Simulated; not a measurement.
## Single-point calculation, with input and output: NiTe2

System: NiTe2 (P-3m1, 3 atoms in the cell).
Method: DFT PBEsol, scalar-relativistic, plane waves, PAW, spin-polarised.

The structure derives from an entry of the Crystallography Open Database. Figures and captions count atoms from 1; the log counts them from 0 in places.

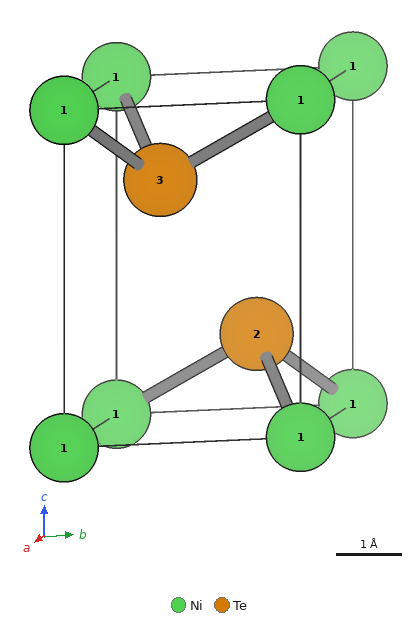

*The structure as given in the input (ball-and-stick view of the cell of the calculation, seen slightly off an axis; atoms are numbered from 1 in the order of the input). An atom can appear more than once, as a periodic image.*

Near neighbours in the periodic cell (some may lie outside the picture): Ni has 6 Te at 2.59 Å; Te has 3 Ni at 2.59 Å.

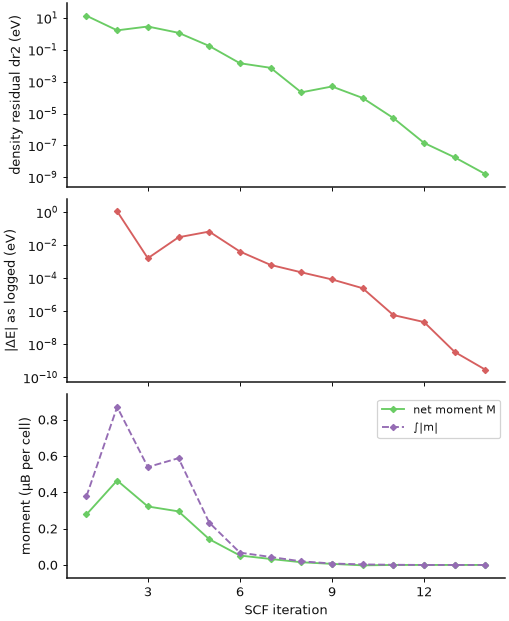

*Convergence of the self-consistent field: density residual dr2, size of the energy change and magnetic moment against the SCF iteration.*

The residual comes down, with one marked jump up, by a factor of about 2.5, at step 9. The net moment goes from 0.3 to 0.0 μB per cell, and ∫|m| falls to zero.

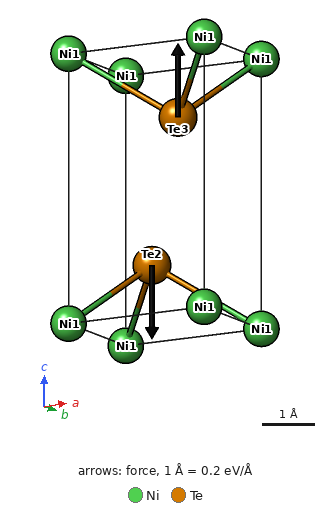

*Forces on the atoms as black arrows (ball-and-stick view of the cell of the calculation, seen at an oblique angle; atoms are numbered from 1 in the order of the input).*

The largest act on Te2, Te3 (0.29 eV/Å). The geometry is not a stationary point of this energy.

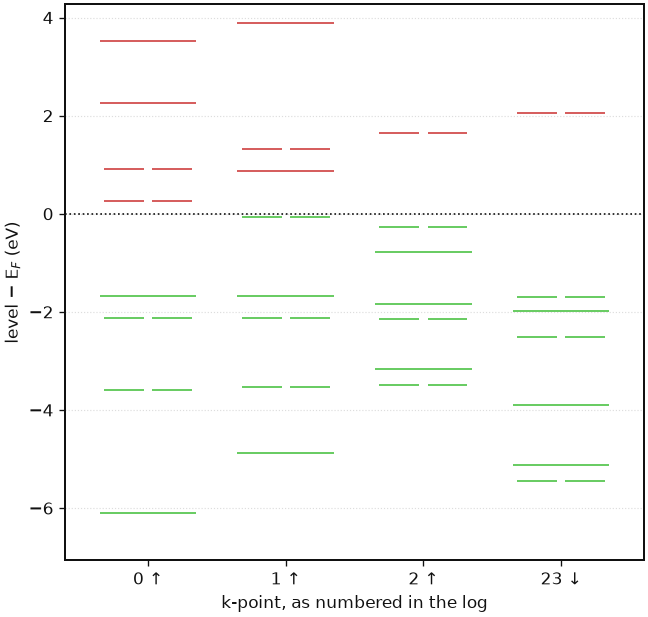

*Kohn–Sham levels near the Fermi level (dotted) at the few k-points that the log prints; levels within 0.02 eV of each other stand side by side.*

The system is metallic on the full mesh.

The input that produced these results follows, with the program's output.

**Input**
```yaml
crystal:
  lattice:
    - [3.8609982316, 0.0, 0.0]
    - [-1.9304991158, 3.3437225525, 0.0]
    - [0.0, 0.0, 5.297]
  atoms:
    - { symbol: Ni, position: [0.0, 0.0, 0.0], spin: 2.0 }
    - { symbol: Te, position: [0.3333333333, 0.6666666667, 0.25] }
    - { symbol: Te, position: [0.6666666667, 0.3333333333, 0.75] }
basis:
  ecutwfc: 420
kpoints:
  mp_grid: { grid: [6, 6, 4] }
hamiltonian:
  xc: pbesol
scf:
  occupations: { method: gaussian, width: 0.1 }
  lower_state_search: "off"
output:
  forces: true
  stress: true
  eigenvalues: true
  populations: true
magnetization:
  spin_polarized: true
```

Launch command:
```bash
dft run input.yaml --threads 1 --pin off --max-ram 2560MiB --backend cpu --events-out ev --progress --plain --runs-dir out
```

**What the program printed**
```
Engine: dft, aarch64-unknown-linux-gnu
Pseudopotentials: kind: paw
Pseudopotential: Ni, paw, valence charge 18, recommended cutoff 420 eV (normal), Ni.paw
Pseudopotential: Te, paw, valence charge 16, recommended cutoff 420 eV (normal), Te.paw
Functional definition: PBEsol
  exchange = pbesol_x
  correlation = pbesol_c
Crystal: 3 atoms, lattice volume = 68.385 Å³
Basis set: ecut = 420 eV, 1325 PW (Γ), exchange–correlation on 54×54×72 points (8 copies of the dense FFT grid, shifted against one another)
Bands: 32, of which v1, the nominal top of the filled ones, is band 25 counted from 1 (24 counted from 0)
Symmetry: 12 space group operations
Space group: P-3m1 (ITA 164), of the structure as read, at distance tolerance 4.1e-5 Å
Magnetic group: BNS 164.85 (UNI 1315), of the structure as read, at distance tolerance 4.1e-5 Å
k-points: 24 of 144
Non-local potential: Ni, projectors of the file, l = 0: 3, l = 1: 2, l = 2: 3, l = 3: 1
Non-local potential: Te, projectors of the file, l = 0: 2, l = 1: 2, l = 2: 2, l = 3: 2
PAW form: soft (Blöchl's): semilocal exchange-correlation on the pseudo side does not see the compensation charge
PAW frozen core: Ni, regenerated for the run's functional, and the local potential with it (the file was generated under x = pbe(κ = 0.804, μ = 0.2195149727645171), c = pbe(β = 0.06672455060314922))
PAW frozen core: Te, regenerated for the run's functional, and the local potential with it (the file was generated under x = pbe(κ = 0.804, μ = 0.2195149727645171), c = pbe(β = 0.06672455060314922))
PAW one-centre angular grid: Ni, 590 points (default); XC on 64 Gauss nodes
PAW one-centre angular grid: Te, 590 points (default); XC on 64 Gauss nodes
Initial density: superposition of atomic densities (chi_scale 0.1, normalization cell)
Starting moments: Σ|m| = 2 μB on 1 of 3 sites
Initial wavefunctions: pseudopotential atomic-orbital guess
Functional: x = pbesol(κ = 0.804, μ = 0.12345679012345678), c = pbesol(β = 0.046)
SCF iter   1: F=—  HF=-19609.924473 eV  |F-HF|=—  |Δ(HF+E_count)|=         —  Δρ=1.61e-1 (↑3.19e-2 ↓1.61e-1)  dr2=1.39e1  dr2_m=5.60e0  M=0.278 μB ∫|m|=0.378 μB  β_m=0.30  ethr=3.10e-3  ⟨swp⟩=6.8  Hψ=6492  notcnv=0  defer=16
preconditioner: auto → Kerker (q_TF=auto, 2.590 Å⁻¹)  [metal: Δε(μ)=0.045 eV  Ē_g=10.214 eV  σ=0.100 eV  W_gap=0.24  n_scr=22 (ndim 8)  ℏωp=21.1 eV  f_vac=0.004  D(μ)=2.41/eV (n_scr^D=22)]
spin=Collinear: Kerker preconditioning applied to the charge; magnetization (m = ρ↑ − ρ↓) channel mixes plain (no charge-response kernel on spin).
SCF iter   2: F=—  HF=-19608.797982 eV  |F-HF|=—  |Δ(HF+E_count)|=    1.13e0  Δρ=1.03e-1 (↑1.03e-1 ↓4.72e-2)  dr2=1.68e0  dr2_m=3.22e0  M=0.465 μB ∫|m|=0.870 μB  β_m=0.30  ethr=3.10e-3  ⟨swp⟩=3.4  Hψ=3632  notcnv=0  defer=83
Mixer restart at iter 2: flushing history
spin-set hold released at iteration 2 (the charge has settled, or the pull on large starting moments outlasts its swing): the magnetisation degrees of freedom join the quasi-Newton model from the next iteration; the mixer history was flushed
SCF iter   3: F=—  HF=-19608.799621 eV  |F-HF|=—  |Δ(HF+E_count)|=   1.64e-3  Δρ=9.13e-2 (↑4.26e-2 ↓9.13e-2)  dr2=2.93e0  dr2_m=2.75e0  M=0.322 μB ∫|m|=0.539 μB  β_m=0.49  ethr=3.10e-3  ⟨swp⟩=2.1  Hψ=3336  notcnv=0  defer=81
SCF iter   4: F=—  HF=-19608.830109 eV  |F-HF|=—  |Δ(HF+E_count)|=   3.05e-2  Δρ=6.41e-2 (↑6.41e-2 ↓1.60e-2)  dr2=1.18e0  dr2_m=8.19e-1  M=0.295 μB ∫|m|=0.588 μB  β_m=0.53  ethr=3.10e-3  ⟨swp⟩=2.7  Hψ=2262  notcnv=0  defer=80
SCF iter   5: F=—  HF=-19608.762729 eV  |F-HF|=—  |Δ(HF+E_count)|=   6.74e-2  Δρ=1.69e-2 (↑1.69e-2 ↓3.76e-3)  dr2=1.76e-1  dr2_m=2.88e-2  M=0.142 μB ∫|m|=0.233 μB  β_m=0.81  ethr=2.36e-3  ⟨swp⟩=2.0  Hψ=2401  notcnv=0  defer=81
SCF iter   6: F=—  HF=-19608.758549 eV  |F-HF|=—  |Δ(HF+E_count)|=   4.18e-3  Δρ=4.26e-3 (↑1.08e-3 ↓4.26e-3)  dr2=1.45e-2  dr2_m=1.93e-3  M=0.052 μB ∫|m|=0.068 μB  β_m=0.86  ethr=3.52e-4  ⟨swp⟩=2.0  Hψ=1949  notcnv=0  defer=81
SCF iter   7: F=—  HF=-19608.759196 eV  |F-HF|=—  |Δ(HF+E_count)|=   6.47e-4  Δρ=2.92e-3 (↑8.06e-4 ↓2.92e-3)  dr2=7.47e-3  dr2_m=7.67e-4  M=0.033 μB ∫|m|=0.044 μB  β_m=0.93  ethr=2.91e-5  ⟨swp⟩=1.0  Hψ=1549  notcnv=0  defer=80
SCF iter   8: F=—  HF=-19608.758965 eV  |F-HF|=—  |Δ(HF+E_count)|=   2.31e-4  Δρ=7.25e-4 (↑7.25e-4 ↓2.87e-4)  dr2=2.15e-4  dr2_m=1.48e-4  M=0.015 μB ∫|m|=0.020 μB  β_m=0.92  ethr=1.49e-5  ⟨swp⟩=1.5  Hψ=1549  notcnv=0  defer=80
SCF iter   9: F=—  HF=-19608.759050 eV  |F-HF|=—  |Δ(HF+E_count)|=   8.56e-5  Δρ=6.34e-4 (↑6.34e-4 ↓2.63e-4)  dr2=5.02e-4  dr2_m=2.29e-5  M=0.006 μB ∫|m|=0.008 μB  β_m=0.92  ethr=4.31e-7  ⟨swp⟩=2.4  Hψ=2193  notcnv=0  defer=80
SCF iter  10: F=—  HF=-19608.759025 eV  |F-HF|=—  |Δ(HF+E_count)|=   2.52e-5  Δρ=3.25e-4 (↑3.25e-4 ↓1.12e-4)  dr2=9.53e-5  dr2_m=7.78e-6  M=-0.002 μB ∫|m|=0.003 μB  β_m=0.96  ethr=4.31e-7  ⟨swp⟩=1.9  Hψ=1693  notcnv=0  defer=80
SCF iter  11: F=—  HF=-19608.759026 eV  |F-HF|=—  |Δ(HF+E_count)|=   5.98e-7  Δρ=7.30e-5 (↑7.30e-5 ↓3.00e-5)  dr2=5.24e-6  dr2_m=3.33e-7  M=-0.000 μB ∫|m|=0.001 μB  β_m=0.98  ethr=1.91e-7  ⟨swp⟩=1.1  Hψ=1514  notcnv=0  defer=80
SCF iter  12: F=—  HF=-19608.759026 eV  |F-HF|=—  |Δ(HF+E_count)|=   2.26e-7  Δρ=1.02e-5 (↑1.02e-5 ↓5.99e-6)  dr2=1.44e-7  dr2_m=5.95e-9  M=-0.000 μB ∫|m|=0.000 μB  β_m=0.99  ethr=1.05e-8  ⟨swp⟩=1.5  Hψ=1602  notcnv=0  defer=80
iter 13 did not close the SCF: its close was put off for a magnetic moment that had not settled (scf_convergence_deferred on its scf_iter line)
SCF iter  13: F=-19608.759025 eV  HF=-19608.759026 eV  |F-HF|=1.09e-8  |Δ(HF+E_count)|=   3.50e-9  Δρ=3.36e-6 (↑3.36e-6 ↓2.12e-6)  dr2=1.78e-8  dr2_m=3.44e-10  M=-0.000 μB ∫|m|=0.000 μB  β_m=0.99  ethr=2.00e-10  ⟨swp⟩=10.8  Hψ=6813  notcnv=0
SCF iter  14: F=-19608.759026 eV  HF=-19608.759026 eV  |F-HF|=1.59e-9  |Δ(HF+E_count)|=  2.95e-10  Δρ=8.30e-7 (↑8.30e-7 ↓8.28e-7)  dr2=1.58e-9  dr2_m=2.01e-12  M=-0.000 μB ∫|m|=0.000 μB  ethr=3.56e-11  ⟨swp⟩=2.0  Hψ=4382  notcnv=0
WARN: the starting moments were not kept: the SCF closed with an absolute magnetisation of 3.1e-6 μB, where they sum to 2 μB in size (1 site). That is at most 0.1 of that sum. Measured as dr2_m measures the in/out step, that magnetisation stands 5.4e-12 eV from none, at or under the dr2_threshold of 1.0e-7 eV: it is no larger than a step whose dr2_m would equal this threshold. The system may hold no moment; this SCF shows only that its start led to no more than that. To try another start: raise the starting moments (crystal.atoms[].spin, magnetization.per_species, magnetization.initial_magnetization, or on a non-collinear deck that types none of these the spinor_matrix: blocks that start its atoms; where the total moment is fixed, keep their sum and leave initial_magnetization as it is; typed ones take the place of any that the run laid by itself, positive ones on a crystal's lanthanoids without a Hubbard term where scf.initial_density.shell_occupations: [] is typed) or, if the notice of its spin-set hold's release reads "site moments contracting" or "site moments show no strong build", lengthen the hold (scf.mixing.spin_hold: { on: { confirm: 4 } }). Each may lead to a state that holds a moment. A second SCF, from the converged charge density, with the starting moments and any scf.initial_density.shell_occupations laid on it anew, would have followed, and was not run: the deck does not ask for one (magnetization.retry_lost_moments is false, the default). To let it run, set magnetization.retry_lost_moments: true and run the deck again, where that key's refused combinations let it; where memory then withholds it, that run's warning says so.
SCF 1 converged in 14 iterations: F = -19608.759026 eV  dr2 = 1.58e-9
  greatest PAW one-centre occupation: 1.001 electrons in one spin orbital (limit 2), on the Ni atom at site 0 (counted from 0), in its partial waves of l = 1
SCF converged after 14 iterations
Magnetization: -0.0000 μB (25.0000 up, 25.0000 down)
Absolute magnetization: 0.0000 μB (∫|ρ↑−ρ↓|, with the PAW one-centre terms)
Spin contamination: 0.0000 ħ² per cell (⟨S²⟩ above its minimum at these occupations)
Per-site moments (μB) at R_I (Å): [(-1.245177519742297e-6, 1.0695402353372694), (-2.562864293142598e-7, 1.0695402353372694), (-2.562864295676096e-7, 1.0695402353372694)]
Free energy (F): -19608.759026 eV
Harris-Foulkes:  -19608.759026 eV  (|F-HF|=1.59e-9)
Internal energy: -19608.748753 eV  (E = F + TS)
E sigma→0 (E₀):  -19608.753889 eV
Entropy (-TS):   -0.010273 eV (-3.424 meV/atom)
Fermi energy:    12.147546 eV
--- Per-component energies (eV) ---
  E_band       = -822.261802
  E_kinetic    = 646.423179
  E_local      = -7031.716893  (includes V_loc(G=0)·N_el)
  E_nonlocal   = 23.584530
  E_hartree    = 3573.756563
  E_xc         = -331.665955
  E_vxc        = -318.305365  (∫ρ·V_xc dr)
  E_paw        = -10767.548798  (= ΣΔE_a)
  E_vpaw       = -1289.757588  (= ΣTr[D̂ρ^β])
  E_aug_tail   = 0.000167  (compensation charges beyond the density's cutoff)
  E_ewald      = -5722.528465
  E_core_change = 0.946919  (= ΣΔE_core)
  E_smearing   = -0.010273  (= −TS)
  E_closure    = 0.000000  (closes the sum)
  Σ components = -19608.759026   (vs F -19608.759026, Δ=0.00e0)
--- Forces (eV/Å), atoms counted from 1 ---
  atom   1  Ni    -0.00000000    -0.00000000     0.00000000
  atom   2  Te    -0.00000000     0.00000000    -0.29313836
  atom   3  Te     0.00000000    -0.00000000     0.29313836
  max |Σ_I F_I| component: 2.89e-19 eV/Å
--- Stress (GPa, compression-positive) ---
       -3.196225      -0.000000      -0.000000
       -0.000000      -3.196225       0.000000
       -0.000000       0.000000      -3.839320
  P = ⅓ Tr σ = -3.4106 GPa (-34.106 kbar)
--- Band table (eV; the first three rows and the last of 48) ---
  k-point 0 ↑: bands = ["-91.0093", "-51.5720", "-51.5720", "-51.5445", "-25.0635", "-25.0635", "-25.0611", "-25.0585", "-25.0414", "-25.0414", "-25.0278", "-25.0278", "-25.0270", "-25.0270", "-1.6351", "1.6577", "6.0460", "8.5635", "8.5635", "10.0248", "10.0248", "10.4815", "12.4174", "12.4174", "13.0651", "13.0651", "14.4159", "15.6646", "17.5037", "18.5546", "18.5546", "21.7703"]
  k-point 1 ↑: bands = ["-91.0093", "-51.5720", "-51.5720", "-51.5445", "-25.0611", "-25.0611", "-25.0607", "-25.0589", "-25.0459", "-25.0459", "-25.0281", "-25.0281", "-25.0247", "-25.0247", "-1.3588", "0.8572", "7.2738", "8.6139", "8.6139", "10.0178", "10.0178", "10.4742", "12.0894", "12.0894", "13.0127", "13.4737", "13.4737", "16.0422", "17.9639", "17.9787", "17.9787", "20.3805"]
  k-point 2 ↑: bands = ["-91.0093", "-51.5720", "-51.5720", "-51.5445", "-25.0598", "-25.0597", "-25.0552", "-25.0552", "-25.0534", "-25.0534", "-25.0277", "-25.0277", "-25.0235", "-25.0235", "-0.8045", "-0.0836", "8.6669", "8.6669", "8.9895", "10.0123", "10.0123", "10.3172", "11.3587", "11.8720", "11.8720", "13.7898", "13.7898", "16.7145", "17.5339", "17.5339", "18.0087", "19.7391"]
  k-point 23 ↓: bands = ["-91.0093", "-51.5724", "-51.5724", "-51.5445", "-25.0643", "-25.0643", "-25.0547", "-25.0533", "-25.0454", "-25.0454", "-25.0246", "-25.0238", "-25.0238", "-25.0227", "1.0159", "1.0159", "6.7018", "6.7018", "7.0159", "8.2435", "9.6387", "9.6387", "10.1663", "10.4456", "10.4456", "14.1985", "14.1985", "18.8789", "18.8789", "19.2109", "19.7091", "20.6304"]
--- Löwdin populations: 3 sites ---
  site symbol       q [e]    m [muB]
     0     Ni     17.5850    -0.0000
     1     Te     16.0489    -0.0000
     2     Te     16.0489    -0.0000
  spilling = 0.006343 (of n_electrons = 50.000000)
```

**File populations.tsv**
```
# site	symbol	l	j	q_up	q_dn
# orbitals = lowdin
# n_electrons = 50.000000
# spilling = 0.006343
0	Ni	0_3S	-	0.998243	0.998243
0	Ni	0_4S	-	0.338410	0.338410
0	Ni	1_3P	-	2.999526	2.999526
0	Ni	2_3D	-	4.456301	4.456302
1	Te	0_5S	-	0.953383	0.953383
1	Te	1_5P	-	2.071603	2.071604
1	Te	2_4D	-	4.999484	4.999484
2	Te	0_5S	-	0.953383	0.953383
2	Te	1_5P	-	2.071603	2.071604
2	Te	2_4D	-	4.999484	4.999484
```

**Key numbers**

```tsv
quantity	value
outcome	converged
space group (tolerance 0.01 Å)	P-3m1 (164)
electrons treated	50
free energy	−19608.7590 eV
Fermi energy	12.148 eV
gap on the k-point mesh	none (metallic)
net moment of the cell	0.00 μB
integrated absolute moment	0.00 μB
pressure	−3.41 GPa
largest force (length of the vector)	0.293 eV/Å
hardware	1 thread of Arm Neoverse V2, 24 GiB of memory available, shared host
wall time	7.6 s
peak memory	0.39 GiB
```

**Notes**

The program warns: some starting moments were not kept.
